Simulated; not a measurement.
**Field-gradient calculation, with input and output: AlN**

- system: AlN (P6₃mc, 4 atoms in the cell)
- method: DFT, r2SCAN, plane-wave PAW, default files, scalar-relativistic, no spin polarisation

The structure derives from an entry of the Crystallography Open Database. It belongs to a series of runs on one base structure; here: functional r2SCAN. Figures and captions count atoms from 1; the log counts them from 0 in places.

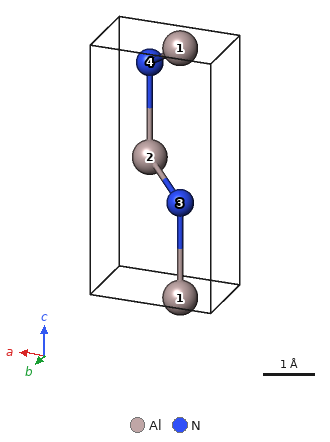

The structure (ball-and-stick view of the cell of the calculation, seen at an oblique angle; atoms are numbered from 1 in the order of the input). Near neighbours in the crystal (not all of them lie inside the picture): Al has 4 N at 1.89 Å; N has 4 Al at 1.89 Å.

Input file:
```yaml
crystal:
  lattice:
    - [3.113, 0.0, 0.0]
    - [-1.5565, 2.695937082, 0.0]
    - [0.0, 0.0, 4.981]
  atoms:
    - { symbol: Al, position: [0.3333333333, 0.6666666667, 0.0] }
    - { symbol: Al, position: [0.6666666667, 0.3333333333, 0.5] }
    - { symbol: "N", position: [0.3333333333, 0.6666666667, 0.38] }
    - { symbol: "N", position: [0.6666666667, 0.3333333333, 0.88] }
kpoints:
  mp_grid: { grid: [12, 12, 7] }
scf:
  occupations: { method: fermi_dirac, width: 0.01 }
hamiltonian:
  xc: r2scan
  pseudopotentials: { kind: paw }
output:
  forces: true
  stress: true
  populations: true
  efg:
    quadrupole_moments_barn: { Al: 0.1466, "N": 0.02044 }
    contact_densities: true
  write_density: true
  write_potential: true
  elf: true
  volumetric_format: npy
```

Machine: 1 thread of Arm Neoverse N1, 54 GiB of memory available, shared host.

Command:
```bash
dft run input.yaml --threads 1 --pin off --max-ram 3072MiB --backend cpu --events-out ev --progress --plain --runs-dir out
```

Log:
```
Engine: dft, aarch64-unknown-linux-gnu
Pseudopotentials: kind: paw
Pseudopotential: Al, paw, valence charge 3, recommended cutoff 500 eV (meta_gga), Al.paw
Pseudopotential: N, paw, valence charge 5, recommended cutoff 500 eV (meta_gga), N.paw
Functional definition: r2SCAN
  parameter k0 = 0.174
  parameter k1 = 0.065
  parameter a1 = 4.9479
  exchange = r2scan_x(k0 = k0, k1 = k1, a1 = a1)
  correlation = r2scan_c
Crystal: 4 atoms, lattice volume = 41.803 Å³
Basis set: ecut = 500 eV, 1087 PW (Γ), exchange–correlation on 96×96×160 points (64 copies of the dense FFT grid, shifted against one another)
Bands: 12, of which v1, the nominal top of the filled ones, is band 8 counted from 1 (7 counted from 0)
Symmetry: 12 space group operations
Space group: P63mc (ITA 186), of the structure as read, at distance tolerance 3.5e-5 Å
k-points: 76 of 1008 (time reversal used)
Non-local potential: Al, projectors of the file, l = 0: 2, l = 1: 2, l = 2: 1
Non-local potential: N, projectors of the file, l = 0: 2, l = 1: 2, l = 2: 1
PAW form: soft (Blöchl's): semilocal exchange-correlation on the pseudo side does not see the compensation charge
PAW frozen core: Al, regenerated for the run's functional (the file was generated under x = pbe(κ = 0.804, μ = 0.2195149727645171), c = pbe(β = 0.06672455060314922))
PAW frozen core: N, regenerated for the run's functional (the file was generated under x = pbe(κ = 0.804, μ = 0.2195149727645171), c = pbe(β = 0.06672455060314922))
PAW one-centre angular grid: Al, 302 points (default); XC on 160 Gauss nodes
PAW one-centre angular grid: N, 302 points (default); XC on 160 Gauss nodes
Initial density: superposition of atomic densities (neutral atoms: chi_scale 0, normalization atom), corrected by the library's trained network
Initial wavefunctions: pseudopotential atomic-orbital guess
Functional: x = r2scan, c = r2scan; τ floored in thin density (d = 2e-4 eV/Å³)
SCF iter   1: F=—  HF=-1856.827316 eV  |F-HF|=—  |Δ(HF+E_count)|=         —  Δρ=6.55e-3  dr2=1.77e-2  dr2_τ=3.10e-1  ethr=1.77e-3  ⟨swp⟩=6.3  Hψ=6326  notcnv=0
preconditioner: auto → none  [insulator: Δε(μ)=4.763 eV  Ē_g=14.192 eV  σ=0.010 eV  W_gap=1.00  n_scr=2 (ndim 8)  ℏωp=23.0 eV  f_vac=0.000  D(μ)=0.00/eV (n_scr^D=0)  ε∞_Penn≈3.6]
SCF iter   2: F=—  HF=-1856.968972 eV  |F-HF|=—  |Δ(HF+E_count)|=   1.42e-1  Δρ=4.51e-3  dr2=3.82e-3  dr2_τ=2.96e-4  ethr=1.10e-4  ⟨swp⟩=3.0  Hψ=2716  notcnv=0
SCF iter   3: F=—  HF=-1856.968641 eV  |F-HF|=—  |Δ(HF+E_count)|=   3.31e-4  Δρ=6.83e-4  dr2=1.45e-4  dr2_τ=6.13e-5  ethr=2.39e-5  ⟨swp⟩=2.0  Hψ=1216  notcnv=0
SCF iter   4: F=—  HF=-1856.968628 eV  |F-HF|=—  |Δ(HF+E_count)|=   1.36e-5  Δρ=1.92e-4  dr2=1.62e-5  dr2_τ=9.43e-7  ethr=9.04e-7  ⟨swp⟩=2.1  Hψ=1465  notcnv=0
SCF iter   5: F=—  HF=-1856.968625 eV  |F-HF|=—  |Δ(HF+E_count)|=   3.36e-6  Δρ=4.41e-5  dr2=9.55e-7  dr2_τ=1.00e-7  ethr=1.01e-7  ⟨swp⟩=2.0  Hψ=1477  notcnv=0
SCF iter   6: F=—  HF=-1856.968625 eV  |F-HF|=—  |Δ(HF+E_count)|=   3.60e-8  Δρ=2.05e-5  dr2=2.10e-7  dr2_τ=4.04e-9  ethr=6.25e-10  ⟨swp⟩=8.9  Hψ=6824  notcnv=0
SCF iter   7: F=-1856.968625 eV  HF=-1856.968625 eV  |F-HF|=8.77e-9  |Δ(HF+E_count)|=   1.93e-8  Δρ=5.79e-6  dr2=1.66e-8  dr2_τ=3.84e-10  ethr=6.25e-10  ⟨swp⟩=7.0  Hψ=4654  notcnv=0
SCF 1 converged in 7 iterations: F = -1856.968625 eV  dr2 = 1.66e-8
  greatest PAW one-centre occupation: 0.794 electrons in one spin orbital (limit 2), on the N atom at site 3 (counted from 0), in its partial waves of l = 0
SCF converged after 7 iterations
Free energy (F): -1856.968625 eV
Harris-Foulkes:  -1856.968625 eV  (|F-HF|=8.77e-9)
Internal energy: -1856.968625 eV  (E = F + TS)
E sigma→0 (E₀):  -1856.968625 eV
Fermi energy:    9.289251 eV
--- Per-component energies (eV) ---
  E_band       = 22.532192
  E_kinetic    = 320.961116
  E_local      = -449.550683  (includes V_loc(G=0)·N_el)
  E_nonlocal   = 108.434949
  E_hartree    = 157.602328
  E_xc         = -197.701572
  E_vxc        = -238.327304  (∫ρ·V_xc dr)
  E_paw        = -1204.872186  (= ΣΔE_a)
  E_vpaw       = -46.988049  (= ΣTr[D̂ρ^β])
  E_aug_tail   = 0.000038  (compensation charges beyond the density's cutoff)
  E_vtau       = 12.800353  (kinetic-family band-sum trace: ∫τ·v_τ [+ j·A + Jᵃ·Aᵃ] dr)
  E_ewald      = -591.663270
  E_core_change = -0.179345  (= ΣΔE_core)
  E_smearing   = -0.000000  (= −TS)
  E_closure    = -0.000000  (closes the sum)
  Σ components = -1856.968625   (vs F -1856.968625, Δ=0.00e0)
--- Forces (eV/Å), atoms counted from 1 ---
  atom   1  Al     0.00000000    -0.00000000    -0.12227035
  atom   2  Al    -0.00000000     0.00000000    -0.12227035
  atom   3  N      0.00000000     0.00000000     0.12217496
  atom   4  N     -0.00000000    -0.00000000     0.12217496
  max |Σ_I F_I| component: 1.91e-4 eV/Å
--- Stress (GPa, compression-positive) ---
       -1.514050       0.000000      -0.000000
       -0.000000      -1.514050       0.000000
       -0.000000       0.000000       0.257889
  P = ⅓ Tr σ = -0.9234 GPa (-9.234 kbar)
--- PAW observables at the nuclei: V_zz in 10²¹ V/m², potentials from the cell's mean, atoms counted from 1 ---
  atom   1  Al V_zz =    +0.262120   η = 0.0000   by run symmetry: allowed   C_q = +0.9292 MHz
            electrostatic potential = -1230.754151 V   contact ρ = 10063.637719 e/Å³
  atom   2  Al V_zz =    +0.262120   η = 0.0000   by run symmetry: allowed   C_q = +0.9292 MHz
            electrostatic potential = -1230.754151 V   contact ρ = 10063.637719 e/Å³
  atom   3  N  V_zz =    -0.063583   η = 0.0000   by run symmetry: allowed   C_q = -0.0314 MHz
            electrostatic potential = -516.596662 V   contact ρ = 1408.998610 e/Å³
  atom   4  N  V_zz =    -0.063583   η = 0.0000   by run symmetry: allowed   C_q = -0.0314 MHz
            electrostatic potential = -516.596662 V   contact ρ = 1408.998610 e/Å³
--- Band table (eV; the first three rows and the last of 76) ---
  k-point 0: bands = ["-9.0735", "-6.9659", "0.8279", "6.0029", "6.0029", "6.6685", "6.6685", "6.8589", "11.7183", "14.3455", "18.4286", "18.8876"]
  k-point 1: bands = ["-8.9951", "-7.1134", "1.1001", "6.0340", "6.0340", "6.4113", "6.6337", "6.6337", "12.0903", "14.3911", "18.2910", "18.8542"]
  k-point 2: bands = ["-8.7658", "-7.4882", "1.8433", "5.3710", "6.1223", "6.1223", "6.5373", "6.5373", "12.8990", "14.4486", "18.0260", "18.8555"]
  k-point 75: bands = ["-6.5889", "-6.5889", "2.0548", "2.0548", "2.7441", "3.2446", "5.9967", "5.9967", "14.5876", "15.3592", "15.6011", "15.6011"]
--- Löwdin populations: 4 sites ---
  site symbol       q [e]
     0     Al      1.8503
     1     Al      1.8503
     2      N      6.0794
     3      N      6.0794
  spilling = 0.008788 (of n_electrons = 16.000000)
```

File populations.tsv:
```
# site	symbol	l	j	q
# orbitals = lowdin
# n_electrons = 16.000000
# spilling = 0.008788
0	Al	0_3S	-	0.534405
0	Al	1_3P	-	1.315925
1	Al	0_3S	-	0.534405
1	Al	1_3P	-	1.315925
2	N	0_2S	-	1.404342
2	N	1_2P	-	4.675024
3	N	0_2S	-	1.404342
3	N	1_2P	-	4.675024
```

File rho_z.tsv:
```
# z_ang	rho[e/angstrom^3]
# format = dft-planar-average/11
# lattice	3.113000000	0.000000000	0.000000000
# lattice	-1.556500000	2.695937082	0.000000000
# lattice	0.000000000	0.000000000	4.981000000
# sites	4
# site	13	0.000000000	1.797291388	0.000000000
# site	13	1.556500000	0.898645694	2.490500000
# site	7	0.000000000	1.797291388	1.892780000
# site	7	1.556500000	0.898645694	4.383280000
0.000000	3.615006e-1
0.124525	2.745085e-1
0.249050	2.104779e-1
0.373575	1.679138e-1
0.498100	1.446650e-1
0.622625	1.378387e-1
0.747150	1.442506e-1
0.871675	1.617909e-1
0.996200	1.910738e-1
1.120725	2.355574e-1
1.245250	2.998542e-1
1.369775	3.876782e-1
1.494300	4.940565e-1
1.618825	5.984387e-1
1.743350	6.772739e-1
1.867875	7.196896e-1
1.992400	7.210224e-1
2.116925	6.745543e-1
2.241450	5.833194e-1
2.365975	4.695243e-1
2.490500	3.615006e-1
2.615025	2.745085e-1
2.739550	2.104779e-1
2.864075	1.679138e-1
2.988600	1.446650e-1
3.113125	1.378387e-1
3.237650	1.442506e-1
3.362175	1.617909e-1
3.486700	1.910738e-1
3.611225	2.355574e-1
3.735750	2.998542e-1
3.860275	3.876782e-1
3.984800	4.940565e-1
4.109325	5.984387e-1
4.233850	6.772739e-1
4.358375	7.196896e-1
4.482900	7.210224e-1
4.607425	6.745543e-1
4.731950	5.833194e-1
4.856475	4.695243e-1
```

File v_z.tsv:
```
# z_ang	v_es[eV]	v_tot[eV]
# format = dft-planar-average/11
# xc	r2scan
# density_cutoff_ev	2000
# datasets	Al=:simpson_from_first_knot:soft:shift=0	N=:simpson_from_first_knot:soft:shift=0
# lattice	3.113000000	0.000000000	0.000000000
# lattice	-1.556500000	2.695937082	0.000000000
# lattice	0.000000000	0.000000000	4.981000000
# sites	4
# site	13	0.000000000	1.797291388	0.000000000
# site	13	1.556500000	0.898645694	2.490500000
# site	7	0.000000000	1.797291388	1.892780000
# site	7	1.556500000	0.898645694	4.383280000
0.000000	1.965325e0	-1.058139e1
0.124525	2.881015e0	-8.784133e0
0.249050	3.263424e0	-7.458635e0
0.373575	3.583973e0	-6.101439e0
0.498100	4.180674e0	-4.583888e0
0.622625	5.185407e0	-2.882060e0
0.747150	6.529584e0	-1.517269e0
0.871675	7.878922e0	-5.238169e-1
0.996200	8.859212e0	-7.348087e-3
1.120725	9.250593e0	-2.109314e-1
1.245250	8.732005e0	-1.371492e0
1.369775	7.168152e0	-3.856200e0
1.494300	4.812225e0	-7.020502e0
1.618825	2.045863e0	-1.044194e1
1.743350	-5.691144e-1	-1.346955e1
1.867875	-2.404589e0	-1.565044e1
1.992400	-3.053571e0	-1.659838e1
2.116925	-2.514572e0	-1.625121e1
2.241450	-1.150222e0	-1.485089e1
2.365975	5.053791e-1	-1.274657e1
2.490500	1.965325e0	-1.058139e1
2.615025	2.881015e0	-8.784133e0
2.739550	3.263424e0	-7.458635e0
2.864075	3.583973e0	-6.101439e0
2.988600	4.180674e0	-4.583888e0
3.113125	5.185407e0	-2.882060e0
3.237650	6.529584e0	-1.517269e0
3.362175	7.878922e0	-5.238169e-1
3.486700	8.859212e0	-7.348087e-3
3.611225	9.250593e0	-2.109314e-1
3.735750	8.732005e0	-1.371492e0
3.860275	7.168152e0	-3.856200e0
3.984800	4.812225e0	-7.020502e0
4.109325	2.045863e0	-1.044194e1
4.233850	-5.691144e-1	-1.346955e1
4.358375	-2.404589e0	-1.565044e1
4.482900	-3.053571e0	-1.659838e1
4.607425	-2.514572e0	-1.625121e1
4.731950	-1.150222e0	-1.485089e1
4.856475	5.053791e-1	-1.274657e1
```

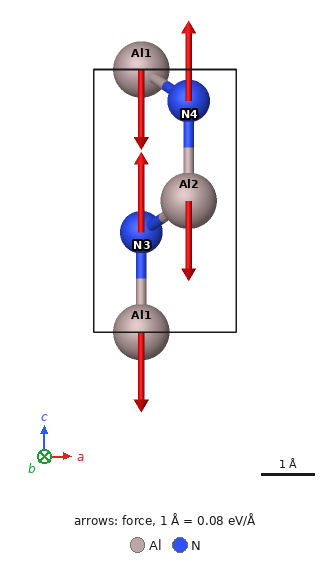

Forces on the atoms as red arrows (ball-and-stick view of the cell of the calculation, along the b axis; atoms are numbered from 1 in the order of the input). The largest act on Al1, Al2 (0.12 eV/Å); N3, N4 (0.12 eV/Å). The geometry is not a stationary point of this energy.

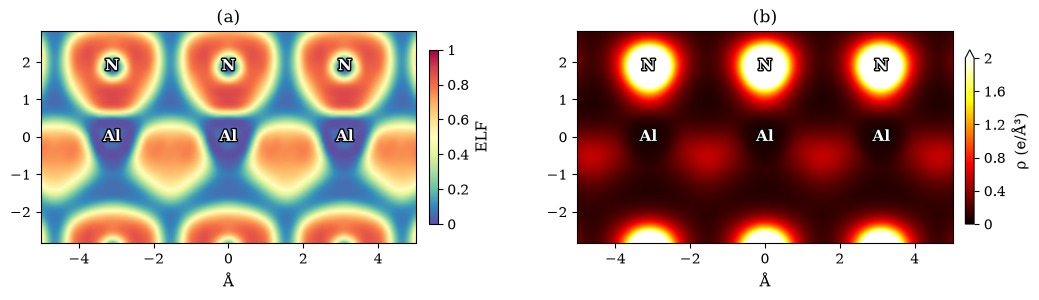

(a) electron localisation function; (b) valence charge density (pseudo) on the (010) plane of the conventional cell. Atoms in the plane: Al and N. Away from the nuclei the density in this plane falls to 0.07 e/Å³ at its lowest. Core electrons are frozen (PAW), so the fields are smoothed inside the atomic spheres.

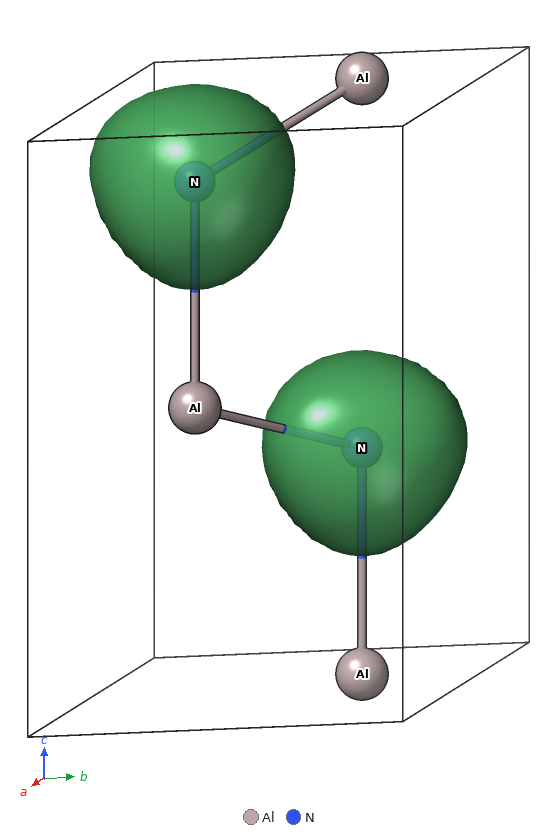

Isosurface of the valence electron density at 0.8 e/Å³ (green), seen slightly off an axis. Sticks mark near contacts. The outline is the cell set on symmetry axes. At this value the density breaks into separate islands; it holds about 50 % of the electrons treated as valence. It is pinched off along the Al–N (1.89 Å) contacts. On the grid the lowest density along these lines, outside the cores, is 0.57 e/Å³ (Al–N, 1.89 Å).

Key numbers:

```csv
quantity,value
outcome,converged
space group (tolerance 0.01 Å),P6₃mc (186)
electrons treated,16
free energy,−1856.9686 eV
Fermi energy,9.289 eV
gap on the k-point mesh,4.86 eV
pressure,−0.92 GPa
field gradient V_zz (10²¹ V/m²),"Al 0.26, Al 0.26, N −0.0636, N −0.0636"
largest force (length of the vector),0.122 eV/Å
wall time,24 s
peak memory,0.45 GiB
```
